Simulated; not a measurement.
# 1T-CdCl₂ monolayer stretched by 3 %: filled and empty states in two spectra

1T-CdCl₂ monolayer stretched by 3 %; a = 3.966 Å in the plane. Computed with PBEsol (a plane-wave cutoff of 420 eV and 12 × 12 × 1 k-points). Each shell's density of states is weighted with its atomic cross section and its angular factor (linearly polarised light, analyser at 10°) and broadened (Gaussian of 0.45 eV, Lorentzian of 0.2 eV growing by 0.08 eV per eV of depth). Atoms further below the surface count less. The inverse spectrum is the broadened density of empty states without matrix elements.

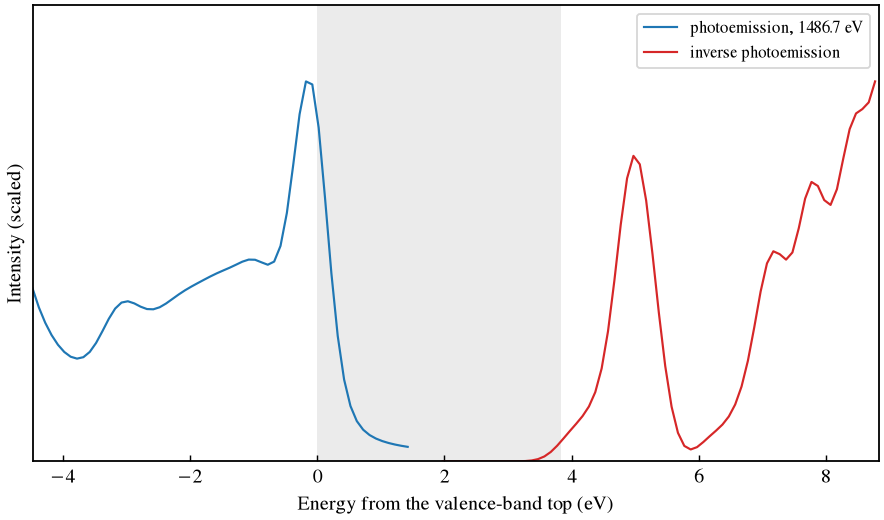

The levels leave a gap of 3.8 eV (shaded). Read at a tenth of each curve's maximum in the plot, the two spectra stand 3.4 eV apart: the photoemission edge reaches 0.6 eV into the gap, where the tails of deeper lines add a background and the inverse spectrum sets in 0.3 eV above the lowest empty state, since few states lie there. By the density of states the highest filled states are almost purely Cl 3p (95 %); the lowest empty ones are mainly Cd 5s (61 %) with Cl 3p (29 %).

PBEsol as a rule gives too small a gap.

Measured cost: 4.5 s on 4 threads of Arm Neoverse V1, shared host (SCF, states at listed k-points and DOS, PBEsol, CdCl2, 3 atoms, k-mesh 12×12×1, cutoff 420 eV).
